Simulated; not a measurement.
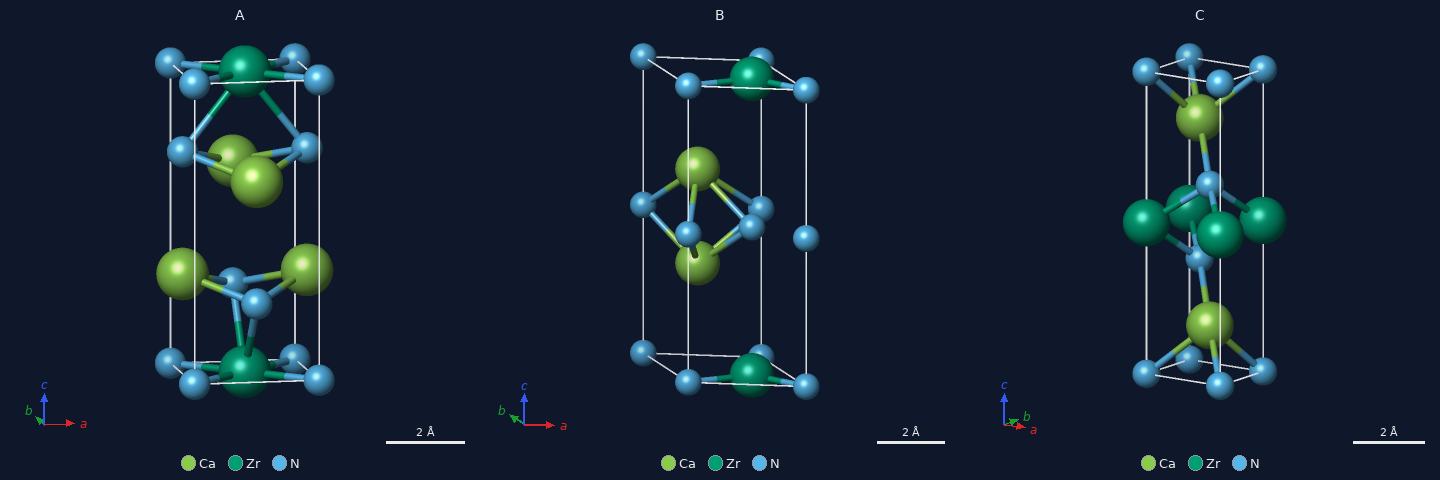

Three structures of Ca$_{2}$ZrN$_{3}$, each relaxed to rest (conventional cells in solid outline, small ones repeated, each panel with its own scale). Method: DFT PBE, scalar-relativistic, plane waves, PAW, without spin polarisation.

Name the structure in each panel.

Answer. A: 6 atoms a cell on a primitive tetragonal lattice, P-4m2; B: 6 atoms a cell on a primitive hexagonal lattice, P-6m2; C: 6 atoms a cell on a primitive hexagonal lattice, P-3m1.

Which of these is lowest in energy, and how far above it do the others lie?

Answer. C, then A (+614 meV/atom) and B (+1026 meV/atom), energies at zero smearing.

Collect the results in a table.

Answer.
| panel | structure | E − E(lowest) (meV/atom) | volume (Å³/atom) | gap (eV) |
| --- | --- | --- | --- | --- |
| C | P-3m1 | 0 | 14.0 | metal |
| A | P-4m2 | 614 | 13.9 | metal |
| B | P-6m2 | 1026 | 17.3 | metal |

Some of these may be structure types tried for this composition rather than known phases, and the most stable form need not be among them. Gaps are taken on the k-mesh or band path of each run.

Wall time of the runs with 6 atoms in the input: PBE single point, 63 s; PBE cell relaxation (2 runs), 43 s to 2.9 min each. They ran on one thread of Intel Xeon Platinum 8488C (Sapphire Rapids). This isn't a like-for-like benchmark. The hosts were shared with other jobs. The program was a development build.
